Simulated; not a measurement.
Band edges of a WSeS monolayer (space group of the slab cell P3m1).

Input

```yaml
crystal:
  lattice:
    - [3.24811303, 0.0, 0.0]
    - [-1.62405652, 2.8129484, 0.0]
    - [0.0, 0.0, 16.22355968]
  atoms:
    - { symbol: W, position: [0.0, 0.0, 0.5052808] }
    - { symbol: Se, position: [0.33333333, 0.66666667, 0.4006519] }
    - { symbol: S, position: [0.33333333, 0.66666667, 0.5993481] }
basis:
  ecutwfc: 420
kpoints:
  mp_grid: { grid: [24, 24, 1] }
hamiltonian:
  xc: pbe
scf:
  occupations: { method: gaussian, width: 0.05 }
output:
  forces: true
  eigenvalues: true
  eigenstates:
    nscf_kmesh: { grid: [54, 54, 1] }
    top_band: c6
    de_dk: true
    localisation: true
checkpoint:
  write: ck
  compress: false
  write_wavefunctions: false
  write_every: 100000
```

Command:

```sh
dft run input.yaml --threads 1 --pin off --max-ram 3072MiB --backend cpu --events-out ev --progress --plain --runs-dir out
```

Output:

```
Warning: RAYON_NUM_THREADS=1 ignored (pool sized by the plan → 1); use --threads N
Engine: dft, aarch64-unknown-linux-gnu
Pseudopotentials: kind: paw
Pseudopotential: W, paw, valence charge 14, recommended cutoff 420 eV (normal), W.paw
Pseudopotential: Se, paw, valence charge 16, recommended cutoff 420 eV (normal), Se.paw
Pseudopotential: S, paw, valence charge 6, recommended cutoff 420 eV (normal), S.paw
Functional definition: PBE
  parameter kappa = 0.804
  parameter beta = 0.06672455060314922
  exchange = pbe_x(kappa = kappa, mu = beta*pi^2/3)
  correlation = pbe_c(beta = beta)
Crystal: 3 atoms, lattice volume = 148.231 Å³
Basis set: ecut = 420 eV, 2983 PW (Γ), exchange–correlation on 48×48×240 points (8 copies of the dense FFT grid, shifted against one another)
Bands: 22, of which v1, the nominal top of the filled ones, is band 18 counted from 1 (17 counted from 0)
Symmetry: 6 space group operations
Space group: P3m1 (ITA 156), of the structure as read, at distance tolerance 5.3e-5 Å
k-points: 61 of 576 (time reversal used)
Non-local potential: W, projectors of the file, l = 0: 3, l = 1: 2, l = 2: 2, l = 3: 1
Non-local potential: Se, projectors of the file, l = 0: 2, l = 1: 2, l = 2: 3, l = 3: 1
Non-local potential: S, projectors of the file, l = 0: 2, l = 1: 2, l = 2: 2
PAW form: soft (Blöchl's): semilocal exchange-correlation on the pseudo side does not see the compensation charge
PAW one-centre angular grid: W, 590 points (default); XC on 64 Gauss nodes
PAW one-centre angular grid: Se, 590 points (default); XC on 64 Gauss nodes
PAW one-centre angular grid: S, 110 points (default); XC on 64 Gauss nodes
Initial density: superposition of atomic densities (neutral atoms: chi_scale 0, normalization atom), corrected by the library's trained network
Initial wavefunctions: pseudopotential atomic-orbital guess
Functional: x = pbe(κ = 0.804, μ = 0.2195149727645171), c = pbe(β = 0.06672455060314922)
SCF iter   1: F=—  HF=-16758.008363 eV  |F-HF|=—  |Δ(HF+E_count)|=         —  Δρ=3.18e-3  dr2=1.25e-2  ethr=1.77e-3  ⟨swp⟩=8.5  Hψ=7455  notcnv=0
SCF iter   2: F=—  HF=-16758.018311 eV  |F-HF|=—  |Δ(HF+E_count)|=   9.95e-3  Δρ=2.63e-3  dr2=3.88e-2  ethr=3.48e-5  ⟨swp⟩=2.8  Hψ=2903  notcnv=0
SCF iter   3: F=—  HF=-16758.014419 eV  |F-HF|=—  |Δ(HF+E_count)|=   3.89e-3  Δρ=1.36e-3  dr2=6.04e-3  ethr=3.48e-5  ⟨swp⟩=2.5  Hψ=2095  notcnv=0
SCF iter   4: F=—  HF=-16758.016056 eV  |F-HF|=—  |Δ(HF+E_count)|=   1.64e-3  Δρ=1.10e-3  dr2=7.74e-3  ethr=1.68e-5  ⟨swp⟩=2.0  Hψ=1878  notcnv=0
SCF iter   5: F=—  HF=-16758.015377 eV  |F-HF|=—  |Δ(HF+E_count)|=   6.79e-4  Δρ=3.24e-4  dr2=1.84e-4  ethr=1.68e-5  ⟨swp⟩=2.0  Hψ=1482  notcnv=0
SCF iter   6: F=—  HF=-16758.015455 eV  |F-HF|=—  |Δ(HF+E_count)|=   7.86e-5  Δρ=7.29e-5  dr2=3.34e-6  ethr=5.12e-7  ⟨swp⟩=2.0  Hψ=1771  notcnv=0
SCF iter   7: F=—  HF=-16758.015419 eV  |F-HF|=—  |Δ(HF+E_count)|=   3.60e-5  Δρ=1.50e-5  dr2=1.93e-7  ethr=9.29e-9  ⟨swp⟩=2.8  Hψ=2658  notcnv=0
SCF iter   8: F=—  HF=-16758.015420 eV  |F-HF|=—  |Δ(HF+E_count)|=   1.87e-7  Δρ=3.05e-6  dr2=7.89e-9  ethr=5.35e-10  ⟨swp⟩=2.2  Hψ=2163  notcnv=0
SCF iter   9: F=—  HF=-16758.015420 eV  |F-HF|=—  |Δ(HF+E_count)|=   7.42e-8  Δρ=5.90e-7  dr2=3.69e-10  ethr=2.19e-11  ⟨swp⟩=2.3  Hψ=2020  notcnv=0
SCF iter  10: F=—  HF=-16758.015420 eV  |F-HF|=—  |Δ(HF+E_count)|=   4.39e-9  Δρ=1.47e-7  dr2=4.88e-11  ethr=1.02e-12  ⟨swp⟩=3.4  Hψ=3057  notcnv=0
SCF iter  11: F=-16758.015420 eV  HF=-16758.015420 eV  |F-HF|=5.09e-11  |Δ(HF+E_count)|=  4.73e-11  Δρ=4.10e-8  dr2=2.17e-12  ethr=1.00e-12  ⟨swp⟩=8.8  Hψ=7966  notcnv=0
SCF 1 converged in 11 iterations: F = -16758.015420 eV  dr2 = 2.17e-12
  greatest PAW one-centre occupation: 1.000 electrons in one spin orbital (limit 2), on the Se atom at site 1 (counted from 0), in its partial waves of l = 2
NSCF: frozen V_eff on 271 k-points
SCF converged after 11 iterations
Free energy (F): -16758.015420 eV
Harris-Foulkes:  -16758.015420 eV  (|F-HF|=5.09e-11)
Internal energy: -16758.015420 eV  (E = F + TS)
E sigma→0 (E₀):  -16758.015420 eV
Fermi energy:    2.065873 eV
--- Per-component energies (eV) ---
  E_band       = -903.040564
  E_kinetic    = 677.275809
  E_local      = -21415.153110  (includes V_loc(G=0)·N_el)
  E_nonlocal   = -566.408875
  E_hartree    = 10369.029108
  E_xc         = -469.007489
  E_vxc        = -425.424816  (∫ρ·V_xc dr)
  E_paw        = -11074.256622  (= ΣΔE_a)
  E_vpaw       = 88.612817  (= ΣTr[D̂ρ^β])
  E_aug_tail   = -0.000669  (compensation charges beyond the density's cutoff)
  E_ewald      = 5720.506427
  E_smearing   = -0.000000  (= −TS)
  E_closure    = -0.000000  (closes the sum)
  Σ components = -16758.015420   (vs F -16758.015420, Δ=0.00e0)
--- Forces (eV/Å), atoms counted from 1 ---
  atom   1  W     -0.00000000    -0.00000000     0.06341400
  atom   2  Se    -0.00000000     0.00000000    -0.30127693
  atom   3  S      0.00000000     0.00000000     0.23786352
  max |Σ_I F_I| component: 5.81e-7 eV/Å
--- Band table (eV; the first three rows and the last of 61) ---
  k-point 0: bands = ["-72.7006", "-46.2744", "-46.2744", "-46.2388", "-46.2388", "-46.2247", "-36.9789", "-36.8482", "-36.8482", "-13.5580", "-12.0236", "-4.9803", "-1.5181", "-1.5181", "-0.9387", "-0.0884", "-0.0884", "1.2015", "4.1551", "4.1551", "4.4242", "4.4242"]
  k-point 1: bands = ["-72.7004", "-46.2744", "-46.2743", "-46.2388", "-46.2388", "-46.2247", "-36.9780", "-36.8529", "-36.8493", "-13.5308", "-12.0117", "-4.9468", "-1.6062", "-1.4967", "-0.9870", "-0.1291", "-0.0785", "1.1912", "4.1133", "4.1964", "4.3024", "4.4025"]
  k-point 2: bands = ["-72.6997", "-46.2744", "-46.2741", "-46.2389", "-46.2388", "-46.2246", "-36.9754", "-36.8666", "-36.8524", "-13.4502", "-11.9766", "-4.8483", "-1.8369", "-1.4367", "-1.1384", "-0.2387", "-0.0656", "1.1520", "3.9871", "4.0638", "4.2331", "4.4204"]
  k-point 60: bands = ["-72.6865", "-46.2718", "-46.2711", "-46.2406", "-46.2401", "-46.2220", "-37.0502", "-37.0209", "-36.9195", "-11.2154", "-11.0284", "-4.3099", "-4.0484", "-3.1721", "-2.5743", "-2.0070", "-1.0567", "1.2252", "2.9066", "4.3944", "5.0393", "6.4788"]
```

The calculation used DFT PBE, scalar-relativistic, plane waves, PAW; levels and slopes on a dense k mesh at the converged density. No spin polarisation. Mesh 54×54×1, interpolated with the band slopes. Unrelaxed database geometry (largest force 0.3 eV/Å). The cell comes from a database of computed structures, not from a measurement.

Masses come from a second pass at points close to the extrema; at the energies drawn a band may no longer be parabolic.

The gap is direct, 1.68 eV at this level of theory (semilocal functionals give gaps that are too small, and can reorder valleys that lie close). Another valley lies within 0.05 eV of an edge, so the kind of gap can change with the cell or the functional.

Valence band: two equivalent maxima at K, mass 0.45 mₑ in all directions; one maximum at Γ, 0.02 eV below the edge, mass 3.43 mₑ in all directions. Band 18 forms the valence edge.
Conduction band: two equivalent minima at K, mass 0.32 mₑ in all directions; six equivalent minima on the K–Γ line, 0.19 eV above the edge, principal masses 0.58 and 0.76 mₑ. Band 19 forms the conduction edge.

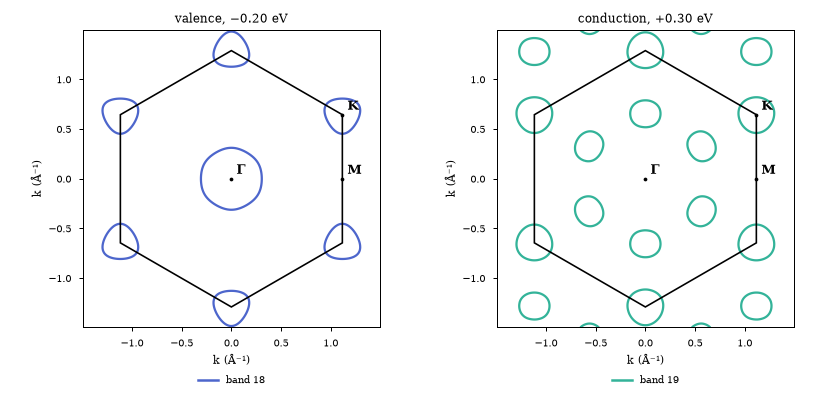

Constant-energy contours near the two band edges, measured from each edge.

Spin-orbit coupling, left out here, can change the gap, its kind, the place of the band edges and the masses, since the compound holds W and Se.

The run (self-consistency and the dense mesh) took 100 s on 1 thread of Arm Neoverse V1, on a shared host, peak memory 0.71 GiB.
